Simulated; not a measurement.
# BSiCl (triplet): correlated methods under varied settings

Aim: run BSiCl (triplet) at one geometry under a spread of methods and options, and see what each costs and gives.

The runs use an electronic-structure code, Gaussian basis; the settings change from run to run.

21 further runs of the same task are left out: 10 that didn't finish, 11 set aside as unsound or not needed.

**1. The system**

The geometry is a PBE0/def2-TZVP stationary point (not a proven minimum) of the parent state, kept for this charge and spin.

3 atoms, charge 0, spin multiplicity 3.

Atoms are counted from 1 here; the program's logs count them from 0.

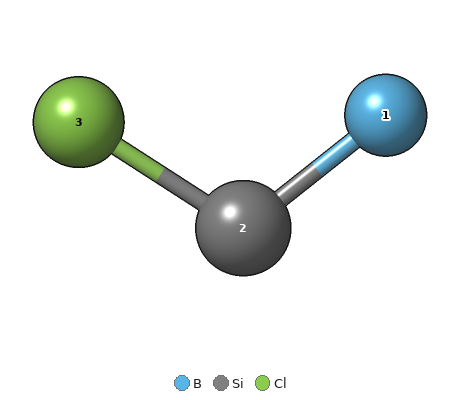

The structure; boron blue, silicon grey, chlorine green; atoms are numbered from 1 in the order of the file.

**2. CASSCF(6,7)/cc-pVDZ**

File in.yaml:

```yaml
crystal:
  periodic: [false, false, false]
  atoms:
    - {symbol: B, position_ang: [0.000000, -0.926286, 1.954475]}
    - {symbol: Si, position_ang: [0.000000, 0.557870, 0.746812]}
    - {symbol: Cl, position_ang: [0.000000, -0.159478, -1.187612]}
basis:
  gaussian: {orbitals: cc-pVDZ}
magnetization: {spin_polarized: false, initial_magnetization: 2}
correlation: {active_space: {window: {electrons: 6, orbitals: 7}, states: [{multiplicity: 3, weights: [1, 1, 0.5]}]}}
accuracy: high
output: {forces: true}
```

The run is started by

```console
$ dft run in.yaml --threads 1 --pin off --events-out ev --progress --plain --max-ram 2393MiB
```

Output:

```text
Functional definition: HF
  name "HF"
  cite "Fock, Z. Phys. 61, 126 (1930) doi:10.1007/BF01340294"
  parent pbe
  exchange = exact_x
  correlation = 0
1060 factors; integrals over basis functions are off by at most 3.1e-9 eV
mean field evaluation 1: about -21033.1735 eV, gradient 1.1e1 eV
mean field evaluation 2: about -21033.2088 eV, gradient 1.1e1 eV
mean field evaluation 4: about -21034.1222 eV, gradient 2.0e0 eV
mean field evaluation 8: about -21034.3395 eV, gradient 1.1e0 eV
mean field evaluation 16: about -21034.4529 eV, gradient 4.0e-6 eV
mean field evaluation 32: about -21034.4529 eV, gradient 5.7e-6 eV
mean field evaluation 64: about -21034.4334 eV, gradient 8.5e-1 eV
mean field evaluation 96: about -21034.4518 eV, gradient 1.5e-1 eV
mean field -21034.45289911 eV, -773.0018863781 hartree, gradient 1.8e-8 eV, S^2 2.000000; 9 other end points of the search recorded, 0 dependent functions left out
reference -21034.45289911 eV, -773.0018863781 hartree; 19, 17 occupied and 31, 33 virtual orbitals, 1060 factors
state -21035.82827821 eV, -773.0524306276 hartree
state -21034.60052914 eV, -773.0073116816 hartree
state -21034.47058248 eV, -773.0025362298 hartree
the calculation of the forces begins
Total energy: -21035.06563943 eV, -773.0244041696 hartree
Atom 0 at     0.000000    -0.926286     1.954475 Å, force    -0.000000    -1.680748     1.251455 eV/Å
Atom 1 at     0.000000     0.557870     0.746812 Å, force     0.000000     2.092330    -0.381930 eV/Å
Atom 2 at     0.000000    -0.159478    -1.187612 Å, force    -0.000000    -0.411582    -0.869525 eV/Å
Dipole moment:    -0.000000     0.141293     0.254779 e Å
```

It took 31 s on 1 thread of Intel Xeon at 2.50GHz, shared host.

From the report: 1,225 determinants; active occupations (of the averaged states) 1.97, 1.79, 0.79, 0.74, 0.61, 0.07, 0.02.

**3. MP2 on ROHF/cc-pVDZ**

in.yaml: that of step 2 with these lines changed.

```diff
@@ -9,4 +9,2 @@
 magnetization: {spin_polarized: false, initial_magnetization: 2}
-correlation: {active_space: {window: {electrons: 6, orbitals: 7}, states: [{multiplicity: 3, weights: [1, 1, 0.5]}]}}
-accuracy: high
-output: {forces: true}
+correlation: {method: mp2, electrons: all}
```

The command is unchanged.

Output, cut to the lines that bear on the results:

```text
Functional definition: HF
  name "HF"
  cite "Fock, Z. Phys. 61, 126 (1930) doi:10.1007/BF01340294"
  parent pbe
[...]
512 factors; integrals over basis functions are off by at most 8.4e-4 eV
[...]
mean field -21034.45280249 eV, -773.0018828271 hartree, gradient 2.2e-6 eV, S^2 2.000000; 9 other end points of the search recorded, 0 dependent functions left out
[...]
reference -21034.45280249 eV, -773.0018828271 hartree; 19, 17 occupied and 31, 33 virtual orbitals, 512 factors
second order -7.11828785 eV of doubles, -0.04320176 eV of singles
Total energy: -21041.61429209 eV, -773.2650627160 hartree
```

It took 8 s on 1 thread of Intel Xeon at 2.50GHz, shared host.

**4. MP2 on ROHF/cc-pVDZ**

in.yaml: that of step 3 with these lines changed.

```diff
@@ -9,2 +9,3 @@
 magnetization: {spin_polarized: false, initial_magnetization: 2}
-correlation: {method: mp2, electrons: all}
+correlation: {method: mp2, electrons: valence}
+scf: {lower_state_search: off}
```

Launched as before.

Output, cut to the lines that bear on the results:

```text
Functional definition: HF
  name "HF"
  cite "Fock, Z. Phys. 61, 126 (1930) doi:10.1007/BF01340294"
  parent pbe
[...]
512 factors; integrals over basis functions are off by at most 8.4e-4 eV
[...]
mean field -21034.45280249 eV, -773.0018828271 hartree, gradient 2.2e-6 eV, S^2 2.000000; 0 other end points of the search recorded, 0 dependent functions left out
11 core orbitals not correlated: weight in the atoms' cores, before any rotation towards them, 1.000 or more for the frozen orbitals, at most 0.000 for the correlated occupied ones
reference -21034.45280249 eV, -773.0018828271 hartree; 8, 6 occupied and 31, 33 virtual orbitals, 512 factors
second order -6.73847990 eV of doubles, -0.04286853 eV of singles
Total energy: -21041.23415092 eV, -773.2510927854 hartree
Checks for a lower state left out: stability, starts, cluster_reference, orbital_swaps, neighbouring_geometries, increment
```

It took 1.2 s on 1 thread of Intel Xeon at 2.50GHz, shared host.

**5. NEVPT2(2,4)/cc-pVDZ**

in.yaml: that of step 4 with these lines changed.

```diff
@@ -9,3 +9,2 @@
 magnetization: {spin_polarized: false, initial_magnetization: 2}
-correlation: {method: mp2, electrons: valence}
-scf: {lower_state_search: off}
+correlation: {method: sc_nevpt2, electrons: valence, active_space: {window: {electrons: 2, orbitals: 4}}}
```

The command is unchanged.

Output, cut to the lines that bear on the results:

```text
Functional definition: HF
  name "HF"
  cite "Fock, Z. Phys. 61, 126 (1930) doi:10.1007/BF01340294"
  parent pbe
[...]
512 factors; integrals over basis functions are off by at most 8.4e-4 eV
[...]
mean field -21034.45280249 eV, -773.0018828271 hartree, gradient 2.2e-6 eV, S^2 2.000000; 9 other end points of the search recorded, 0 dependent functions left out
reference -21034.45280249 eV, -773.0018828271 hartree; 19, 17 occupied and 31, 33 virtual orbitals, 512 factors
state -21034.58461231 eV, -773.0067267488 hartree
state -21034.58461231 eV, -773.0067267488 hartree; corrected -21041.16029447 eV, -773.2483786109 hartree
Total energy: -21041.16029447 eV, -773.2483786109 hartree
```

Wall time 12 s (1 thread of Intel Xeon at 2.50GHz, shared host).

From the report: 8 determinants; active occupations 0.99, 0.99, 0.01, 0.01.

**6. CCSD(T)/6-31++G****

File in.yaml:

```yaml
crystal:
  periodic: [false, false, false]
  atoms:
    - {symbol: B, position_ang: [0.000000, -0.926286, 1.954475]}
    - {symbol: Si, position_ang: [0.000000, 0.557870, 0.746812]}
    - {symbol: Cl, position_ang: [0.000000, -0.159478, -1.187612]}
basis:
  gaussian: {orbitals: "6-31++G**", fitting: {mean_field: def2-universal-jkfit}}
magnetization: {spin_polarized: true, initial_magnetization: 2}
hamiltonian: {xc: {name: PBE}}
correlation: {method: ccsd_t, electrons: valence}
scf: {lower_state_search: off}
output: {forces: true}
```

Launched as before.

Output, cut to the lines that bear on the results:

```text
Functional definition: PBE
  name "PBE"
  cite "Perdew, Burke & Ernzerhof, Phys. Rev. Lett. 77, 3865 (1996) doi:10.1103/PhysRevLett.77.3865"
  parent pbe
[...]
331 factors; integrals over basis functions are off by at most 8.1e-2 eV
[...]
mean field -21061.42126977 eV, -773.9929557198 hartree, gradient 3.8e-6 eV, S^2 2.006682; 0 other end points of the search recorded, 0 dependent functions left out
11 core orbitals not correlated: weight in the atoms' cores, before any rotation towards them, 1.000 or more for the frozen orbitals, at most 0.000 for the correlated occupied ones
reference -21032.39896647 eV, -772.9264057458 hartree; 8, 6 occupied and 46, 48 virtual orbitals, 331 factors
second order -7.45764107 eV of doubles, -0.43446080 eV of singles
cycle   1  -8.02536656 eV  change   -1.4e-1 eV  update   1.1e-1
[...]
cycle  22  -8.43279448 eV  change   -2.3e-7 eV  update   3.8e-7
perturbative correction -0.38632708 eV, -0.0141972584 hartree
[...]
Total energy: -21041.21808803 eV, -773.2505024852 hartree
Atom 0 at     0.000000    -0.926286     1.954475 Å, force     0.000000    -0.952422     0.707102 eV/Å
Atom 1 at     0.000000     0.557870     0.746812 Å, force    -0.000000     1.163105    -0.279425 eV/Å
Atom 2 at     0.000000    -0.159478    -1.187612 Å, force    -0.000000    -0.210683    -0.427678 eV/Å
Dipole moment:     0.000000     0.073795     0.118275 e Å
Checks for a lower state left out: starts, cluster_reference, orbital_swaps, neighbouring_geometries, increment
```

Run time: 29 s. Hardware: 1 thread of Intel Xeon at 2.50GHz, shared host.

From the report: ⟨S²⟩ of the determinant 2.007 (pure triplet: 2.00); correlation -8.8191 eV; T1 0.024; largest double amplitude 0.10. The orbitals are Kohn-Sham ones, so correlation energy and T1 don't compare with those on Hartree-Fock orbitals.

**7. CCSD(T)/cc-pVDZ**

File in.yaml:

```yaml
crystal:
  periodic: [false, false, false]
  atoms:
    - {symbol: B, position_ang: [0.000000, -0.926286, 1.954475]}
    - {symbol: Si, position_ang: [0.000000, 0.557870, 0.746812]}
    - {symbol: Cl, position_ang: [0.000000, -0.159478, -1.187612]}
basis:
  gaussian: {orbitals: cc-pVDZ}
magnetization: {spin_polarized: true, initial_magnetization: 2}
hamiltonian: {xc: {name: B3LYP}}
correlation: {method: ccsd_t, electrons: all}
output: {forces: true}
```

The command is unchanged.

Output, cut to the lines that bear on the results:

```text
Functional definition: B3LYP
  name "B3LYP"
  cite "Stephens, Devlin, Chabalowski & Frisch, J. Phys. Chem. 98, 11623 (1994) doi:10.1021/j100096a001"
  cite "Becke, Phys. Rev. A 38, 3098 (1988) doi:10.1103/PhysRevA.38.3098"
  cite "Lee, Yang & Parr, Phys. Rev. B 37, 785 (1988) doi:10.1103/PhysRevB.37.785"
  cite "Vosko, Wilk & Nusair, Can. J. Phys. 58, 1200 (1980) doi:10.1139/p80-159"
[...]
512 factors; integrals over basis functions are off by at most 8.4e-4 eV
[...]
mean field -21073.51796057 eV, -774.4375009076 hartree, gradient 1.1e-6 eV, S^2 2.008053; 6 other end points of the search recorded, 0 dependent functions left out
reference -21033.90254404 eV, -772.9816612022 hartree; 19, 17 occupied and 31, 33 virtual orbitals, 512 factors
second order -7.83075862 eV of doubles, -0.38281676 eV of singles
cycle   1  -8.47369036 eV  change   -2.7e-1 eV  update   1.0e-1
[...]
cycle  22  -8.83437797 eV  change    4.0e-8 eV  update   4.5e-7
perturbative correction -0.36451449 eV, -0.0133956603 hartree
[...]
Total energy: -21043.10143649 eV, -773.3197142647 hartree
Atom 0 at     0.000000    -0.926286     1.954475 Å, force    -0.000000    -1.188552     0.970873 eV/Å
Atom 1 at     0.000000     0.557870     0.746812 Å, force    -0.000000     1.498715    -0.126730 eV/Å
Atom 2 at     0.000000    -0.159478    -1.187612 Å, force    -0.000000    -0.310163    -0.844143 eV/Å
Dipole moment:     0.000000     0.085769     0.056868 e Å
```

It took 1.8 min on 1 thread of Intel Xeon at 2.50GHz, shared host; peak memory 0.35 GiB.

From the report: ⟨S²⟩ of the determinant 2.008 (pure triplet: 2.00); correlation -9.1989 eV; T1 0.011; largest double amplitude 0.11. The orbitals are Kohn-Sham ones, so correlation energy and T1 don't compare with those on Hartree-Fock orbitals.

**8. All runs side by side**

```csv
level,correlated,functions,energy (eV),time
"CASSCF(6,7)/cc-pVDZ (mean of several states)",,50,-21035.0656,31 s
MP2 on ROHF/cc-pVDZ,all,50,-21041.6143,8 s
MP2 on ROHF/cc-pVDZ,valence,50,-21041.2342,1.2 s
"NEVPT2(2,4)/cc-pVDZ",valence,50,-21041.1603,12 s
CCSD(T)/6-31++G** (on PBE orbitals),valence,65,-21041.2181,29 s
CCSD(T)/cc-pVDZ (on B3LYP orbitals),all,50,-21043.1014,1.8 min
```

**9. Summary of results**

| quantity | value |
| --- | --- |
| runs | 6 |
| quickest | MP2 on ROHF/cc-pVDZ, 1.2 s |
| slowest | CCSD(T)/cc-pVDZ (on B3LYP orbitals), 1.8 min |

**Reading.** Total energies in different bases, with other cores or another treatment of relativity can't be set against each other. CCSD(T)/cc-pVDZ (on B3LYP orbitals) took 85 times as long as MP2 on ROHF/cc-pVDZ; the jobs differ in more than the method.
